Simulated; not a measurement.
# Li2Se (Fm-3m):V_Li, thermodynamic levels from a 384-atom cell

Aim: at which Fermi levels does V_Li in Li2Se (Fm-3m) change its charge? The model is a cell of 384 host atoms with 1 Li taken out.

Program: an electronic-structure code. Level of theory: place-levels on PBE runs: charge-transition levels and formation energies with image-charge correction and potential alignment at the atomic sites. Results are calculated unless marked as measured.

### 1. Starting point

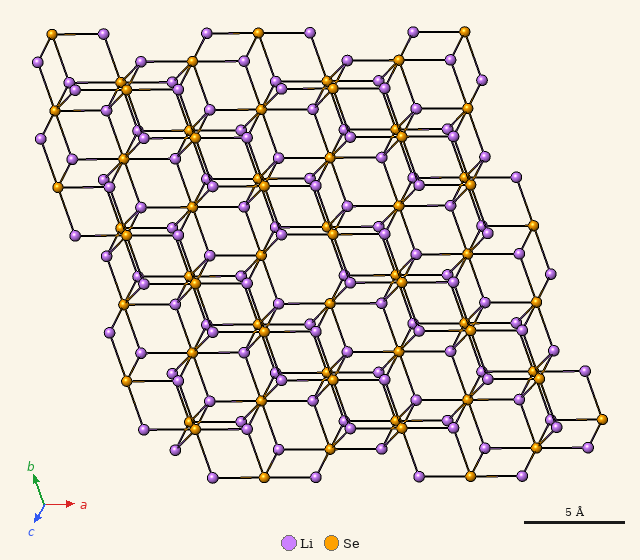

The starting structure, seen in part (lithium purple, selenium orange). Drawn is a slice 7 Å thick, seen along the normal of the ab plane.

The cell holds 383 atoms: 255 Li and 128 Se. Cell: a = 20.806 Å, b = 20.806 Å, c = 20.806 Å, α = 109.5°, β = 109.5°, γ = 109.5°. It derives from Li2Se (space group Fm-3m). Nearest the centre at fractional (0.500, 0.500, 0.625): Se189 at 2.60 Å, Se373 at 2.60 Å, Se276 at 2.60 Å, Se368 at 2.60 Å, Li357 at 3.00 Å, Li260 at 3.00 Å, Li356 at 3.00 Å, Li173 at 3.00 Å.

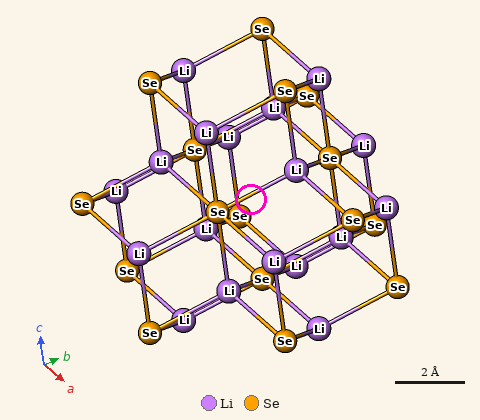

The atoms within 5 Å of the centre. A ring marks the centre wherever it is empty.

Screening for the image-charge correction: ε∞ = 4.40, ε0 = 8.24, computed on the host (DFPT, PBEsol).

The cell's shortest repeat is 20.8 Å.

### 2. Charge states

Levels follow from differences of total energies between charge states.

The cell holds 1 electron more than the neutral one, with a uniform background that keeps it neutral on the whole.

One state's input; the others differ in charge, spin, start and seed, and in occupations where the table says so.

File qm1.ideal/input.yaml:

```yaml
crystal:
  lattice:
    - [-6.00612139, 6.00612139, 6.00612139]
    - [6.00612139, -6.00612139, 6.00612139]
    - [6.00612139, 6.00612139, -6.00612139]
  atoms:
    - { symbol: Li, position: [0.0, 0.0, 0.25] }
    - { symbol: Li, position: [0.0, 0.25, 0.0] }
    - { symbol: Li, position: [0.0, 0.5, 0.75] }
    - { symbol: Li, position: [0.0, 0.75, 0.5] }
    - { symbol: Li, position: [0.25, 0.0, 0.0] }
    - { symbol: Li, position: [0.25, 0.25, 0.75] }
    - { symbol: Li, position: [0.25, 0.5, 0.5] }
    - { symbol: Li, position: [0.25, 0.75, 0.25] }
    - { symbol: Li, position: [0.5, 0.0, 0.75] }
    - { symbol: Li, position: [0.5, 0.25, 0.5] }
    - { symbol: Li, position: [0.5, 0.5, 0.25] }
    - { symbol: Li, position: [0.5, 0.75, 0.0] }
    - { symbol: Li, position: [0.75, 0.0, 0.5] }
    - { symbol: Li, position: [0.75, 0.25, 0.25] }
    - { symbol: Li, position: [0.75, 0.5, 0.0] }
    - { symbol: Li, position: [0.75, 0.75, 0.75] }
    - { symbol: Li, position: [0.0, 0.0, 0.75] }
    - { symbol: Li, position: [0.0, 0.25, 0.5] }
    - { symbol: Li, position: [0.0, 0.5, 0.25] }
    - { symbol: Li, position: [0.0, 0.75, 0.0] }
    - { symbol: Li, position: [0.25, 0.0, 0.5] }
    - { symbol: Li, position: [0.25, 0.25, 0.25] }
    - { symbol: Li, position: [0.25, 0.5, 0.0] }
    - { symbol: Li, position: [0.25, 0.75, 0.75] }
    - { symbol: Li, position: [0.5, 0.0, 0.25] }
    - { symbol: Li, position: [0.5, 0.25, 0.0] }
    - { symbol: Li, position: [0.5, 0.5, 0.75] }
    - { symbol: Li, position: [0.5, 0.75, 0.5] }
    - { symbol: Li, position: [0.75, 0.0, 0.0] }
    - { symbol: Li, position: [0.75, 0.25, 0.75] }
    - { symbol: Li, position: [0.75, 0.5, 0.5] }
    - { symbol: Li, position: [0.75, 0.75, 0.25] }
    - { symbol: Se, position: [0.0, 0.0, 0.0] }
    - { symbol: Se, position: [0.0, 0.25, 0.75] }
    - { symbol: Se, position: [0.0, 0.5, 0.5] }
    - { symbol: Se, position: [0.0, 0.75, 0.25] }
    - { symbol: Se, position: [0.25, 0.0, 0.75] }
    - { symbol: Se, position: [0.25, 0.25, 0.5] }
    - { symbol: Se, position: [0.25, 0.5, 0.25] }
    - { symbol: Se, position: [0.25, 0.75, 0.0] }
    - { symbol: Se, position: [0.5, 0.0, 0.5] }
    - { symbol: Se, position: [0.5, 0.25, 0.25] }
    - { symbol: Se, position: [0.5, 0.5, 0.0] }
    - { symbol: Se, position: [0.5, 0.75, 0.75] }
    - { symbol: Se, position: [0.75, 0.0, 0.25] }
    - { symbol: Se, position: [0.75, 0.25, 0.0] }
    - { symbol: Se, position: [0.75, 0.5, 0.75] }
    - { symbol: Se, position: [0.75, 0.75, 0.5] }
  supercell: [2, 2, 2]
  defects: [{ vacancy: 336 }]
total_charge: -1
basis:
  ecutwfc: 420
  xc_grid: 2
hamiltonian:
  xc: pbe
kpoints:
  mp_grid: { grid: [1, 1, 1] }
scf:
  occupations: { method: fermi_dirac, width: 0.01 }
  max_iter: 80
output:
  forces: true
  charged_corrections:
    epsilon: 4.4
    static_epsilon: 8.24
    defect_position: [0.5, 0.5, 0.625]
  eigenvalues: true
checkpoint:
  write: "../qm1.ideal.run"
  compress: false
  write_wavefunctions: false
  write_every: 100000
```

The run is started by

```console
dft run input.yaml --threads 32 --pin off --max-ram 84787MiB --backend cuda --events-out ev --progress --plain --runs-dir out --max-vram 78GiB
```

The energy is taken again at one point at (¼, ¼, ¼), on the structure that the input names.

The run of this state that the levels use, under PBE:

File qm1.quarter/input.yaml:

```yaml
crystal:
  checkpoint: "../qm1.relax.run"
  host: checkpoint
total_charge: -1
basis:
  ecutwfc: 420
  xc_grid: 2
hamiltonian:
  xc: pbe
kpoints:
  mp_grid: { grid: [1, 1, 1], shift: [0.25, 0.25, 0.25] }
scf:
  occupations: { method: fermi_dirac, width: 0.01 }
  max_iter: 80
output:
  forces: true
  charged_corrections:
    epsilon: 4.4
    static_epsilon: 8.24
    defect_position: [0.5, 0.5, 0.625]
  eigenvalues: true
  eigenstates: { localisation: true }
checkpoint:
  read: "../qm1.relax.run"
  write: "../qm1.quarter.run"
  compress: false
  write_wavefunctions: false
  write_every: 100000
```

First single points under PBE at the zone centre alone; times on 1 × NVIDIA GB200 with 32 threads of Arm Neoverse V2, shared host:

```
charge  moment (μB)  occupations    outcome  time
    −1            0  fermi-dirac  converged   7 s
     0            1  fermi-dirac  converged  16 s
```

Relaxations under PBE at the zone centre alone; times on 1 × NVIDIA GB200 with 32 threads of Arm Neoverse V2, shared host:

```
charge  moment (μB)  occupations        outcome  steps  largest displacement against the far atoms (Å)  time
    −1            0        fixed      converged      4                                            0.20  18 s
     0            1        fixed  not converged      -                                               -  37 s
     0            1  fermi-dirac      converged      4                                            0.18  39 s
```

Single points under PBE at one point at (¼, ¼, ¼); times on 1 × NVIDIA GB200 with 32 threads of Arm Neoverse V2, shared host:

```
charge  moment (μB)  occupations    outcome  time
    −1            0  fermi-dirac  converged  30 s
     0            1  fermi-dirac  converged  69 s
```

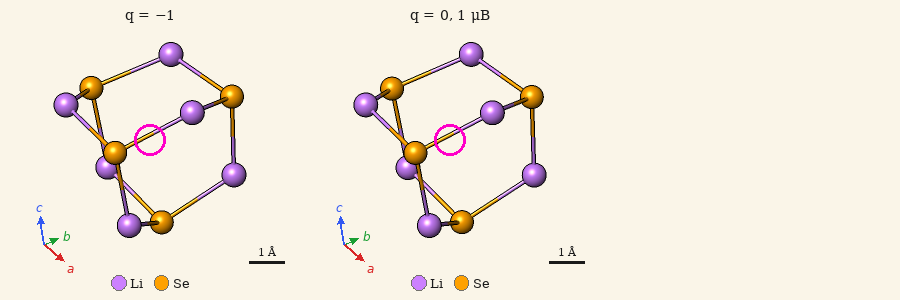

The structures near the centre after relaxation with PBE, by charge. A ring marks the centre wherever it is empty.

Distances (Å) from the ideal centre to the nearest atoms after relaxation with PBE:

```
charge  moment (μB)       1.       2.       3.       4.       5.       6.
    −1            0  Se 2.71  Se 2.71  Se 2.71  Se 2.72  Li 2.81  Li 2.81
     0            1  Se 2.71  Se 2.71  Se 2.71  Se 2.72  Li 2.82  Li 2.82
```

### 3. place-levels, PBE, the zone centre alone

File levels.ideal.yaml:

```yaml
host:
  run: host.ideal.run
states: [qm1.ideal.run, q0_M1.ideal.run]
chemical_potentials:
  Li:
    energy: -204.685469
    dataset: "<sha256 of the dataset>"
```

The run is started by

```console
dft place-levels levels.ideal.yaml -- --threads 32 --pin off --max-ram 84787MiB
```

Numbers of over 12 decimals in the logs are rounded to 6 here.

The program printed:

```text
(0/-1) 0.495 eV above the valence edge, 2.486 eV under the conduction edge; its two readings part by 0.000 eV
formation energy of charge 0: +3.202 eV with the Fermi level at the valence edge
formation energy of charge -1: +3.698 eV with the Fermi level at the valence edge
  edges by pbe, gap 2.981 eV; the host is sampled to repeats of 20.81 Å
[... the lines on each state left out ...]
```

Wall time 0.43 s (32 threads of Arm Neoverse V2, shared host).

Under PBE the gap is 2.98 eV, (0/−1) 0.50 eV.

### 4. Levels against the band edges, PBE, one point at (¼, ¼, ¼)

A charged cell interacts with its images and the background, and its potential has another zero than the host's. place-levels removes the first by a point-charge model, screened by the static dielectric constant since the ions have relaxed around the charge, and the second by comparing potentials at atoms far from the defect.

The host is a run of the defect-free crystal in the same cutoffs, grids and k-points, so that basis and sampling errors cancel in part in the differences. The host is run in a cell of 48 atoms on a matching mesh. Its band edges are searched through the zone by a band path, so the gap is smaller than, or equal to, that on the mesh. Chemical potentials are energies per atom of Li (bcc), run with the same functional and cutoff.

File levels.quarter.yaml:

```yaml
host:
  run: host.quarter.run
states: [qm1.quarter.run, q0_M1.quarter.run]
geometry_from:
  qm1.quarter.run: qm1.relax.run
  q0_M1.quarter.run: q0_M1.relax_smeared.run
chemical_potentials:
  Li:
    energy: -204.685469
    dataset: "<sha256 of the dataset>"
```

The run is started by

```console
dft place-levels levels.quarter.yaml -- --threads 32 --pin off --max-ram 84787MiB
```

The program printed:

```text
(0/-1) 0.127 eV above the valence edge, 2.855 eV under the conduction edge
formation energy of charge 0: +3.060 eV with the Fermi level at the valence edge
formation energy of charge -1: +3.187 eV with the Fermi level at the valence edge
  edges by pbe, gap 2.981 eV; the host is sampled to repeats of 33.98 Å
  the defect's cells are sampled to repeats of 33.98 Å, like sampling
  charge 0: +0.000 eV for its dipole among its images, +0.000 omitted
  states[1] (q0_M1.quarter.run): levels filled in part (TS 0.019 eV): its energy is of no whole electron's
  charge -1: -752718.7942 eV with its correction of +0.148 eV, at epsilon 8.24, aligned at sites: -0.0154 eV, mean over 133 atomic sites at or beyond 10.40 Å from the defect at [0.5000, 0.5000, 0.6250], with +0.000000 for the charge's moments and without [...]
  of states[0] (qm1.quarter.run): how wide its charge is, is not read beside other atoms or cores, and a band state would take no correction. [...]
```

The job ended after 0.71 s (32 threads).

Under PBE the gap is 2.98 eV, (0/−1) 0.13 eV.

Levels between the charges placed, in eV above the valence top:

```
     gap (eV)  (0/−1)
PBE      2.98    0.13
```

Corrections by state:

```
charge  moment (μB)  image terms and alignment (eV)  band filling (eV)  ε used  over the lowest of its charge, as the program ranks them, band filling apart (eV)
     0          1.0                           0.000                  -       -                                                                              0.000
    −1          0.0                           0.148                  -    8.24                                                                              0.000
```

From the program's caveats on the states, each cut to its opening words:

- charge −1: how wide its charge is, is not read beside other atoms or cores, and a band state would take no correction

The host's formation energy from the elements is -1.272 eV per atom; it sets how far the chemical potentials can move.

Limit set by the element alone; other compounds of these elements are not counted. Chemical potentials from the elements' reference states: Li 0.00 eV, Se -3.82 eV. Formation energies (Li-rich), with the Fermi level at the valence top and at the conduction bottom (gap 2.98 eV):

```
charge  at valence top (eV)  at conduction bottom (eV)  correction included (eV)
     0                 3.06                       3.06                      0.00
    −1                 3.19                       0.21                      0.15
```

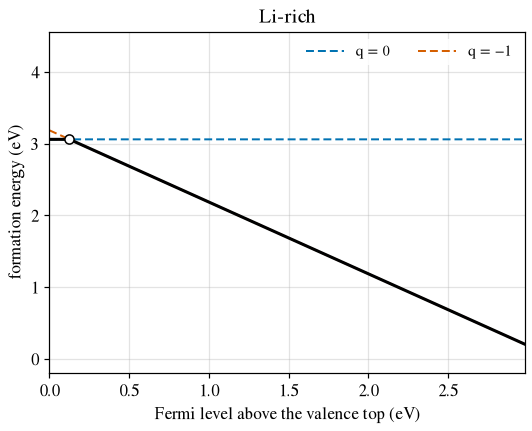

Formation energy against Fermi level; the thick line follows the lowest charge state and circles mark the transition levels.

Limit set by the element alone; other compounds of these elements are not counted. Chemical potentials from the elements' reference states: Se 0.00 eV, Li -1.91 eV. Formation energy by charge state (Se-rich; gap 2.98 eV):

```
charge  at valence top (eV)  at conduction bottom (eV)  correction included (eV)
     0                 1.15                       1.15                      0.00
    −1                 1.28                      -1.70                      0.15
```

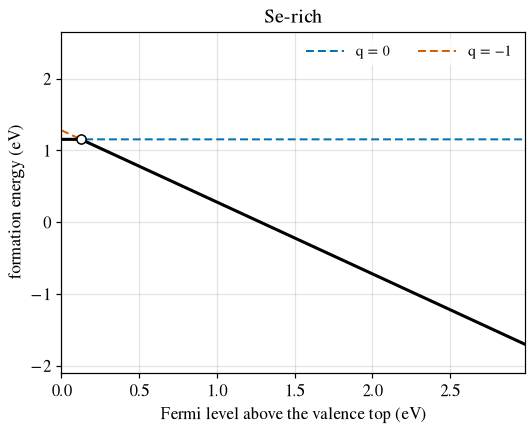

Formation energy against Fermi level; the thick line follows the lowest charge state and circles mark the transition levels.

### 5. Side by side

Levels between neighbouring charges, in eV above each run's own valence top:

```
                                       gap (eV)  (0/−1)  GPU time a state at this stage (restarts are quicker than cold starts)
PBE on ideal sites, zone centre alone      2.98    0.50                                                                    11 s
                       PBE, (¼, ¼, ¼)      2.98    0.13                                                                    49 s
```

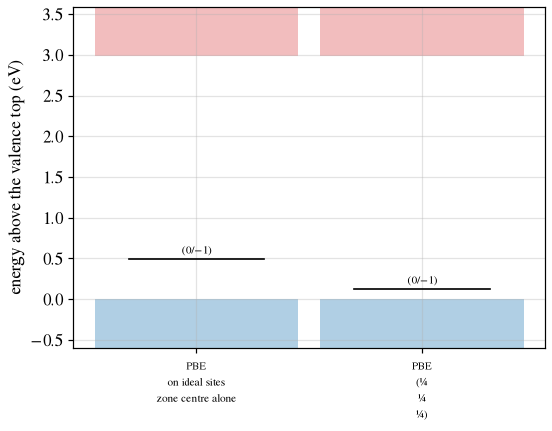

Levels between stable charges at each rung, each against its own band edges (shaded).

### 6. Results

```yaml
gap_of_the_host: 2.98 eV (PBE)
level_0_minus_1: 0.13 eV above the valence top
lowest_of_the_charges_placed_just_above_the_valence_top_0p02_ev: 0
lowest_of_the_charges_placed_just_below_the_conduction_bottom_0p02_ev: −1
lowest_formation_energy_at_mid_gap_of_the_charges_run_li_rich: 1.70 eV
lowest_formation_energy_at_mid_gap_of_the_charges_run_se_rich: -0.21 eV
```

In words: Of the charges placed (−1 and 0), the lowest changes at 0.13 eV (0/−1) above the valence top, in a gap of 2.98 eV. (0/−1) lies nearer to a band edge than the share of the finite-size correction in it (0.15 eV), and that correction holds for a localised charge alone. (0/−1) lies 0.13 eV from a band edge, less than the doubt on such levels. Charges above 0 and below −1 were not placed, so these runs say nothing of levels that involve them. States placed: 0 at 1 μB; −1 at 0 μB. Other spin states or structures, where not listed, weren't placed. What this leaves open: one k-point off the zone centre stands for the whole zone; PBE makes the gap too small and tends to spread out bound carriers.

[Logs are printed without paths, hosts, clocks, repeated set-up lines and the standing remarks that a program may print on its own settings, such as how far it seeks lower states.]

[Hosts, paths, dates, database ids (printed as entryN), source tags and the programs' standing remarks are cut or masked in the printed files.]

[Where a table of states has a column of steps, it counts the stored structures, which are thinned; the runs took as many ionic steps or more.]

[A defect's name tells the site on which it was built; relaxed atoms can leave that site.]

[For some hosts the program warned that the k-mesh of the response run may be too coarse for force constants and the static dielectric constant; such warnings are not shown here.]
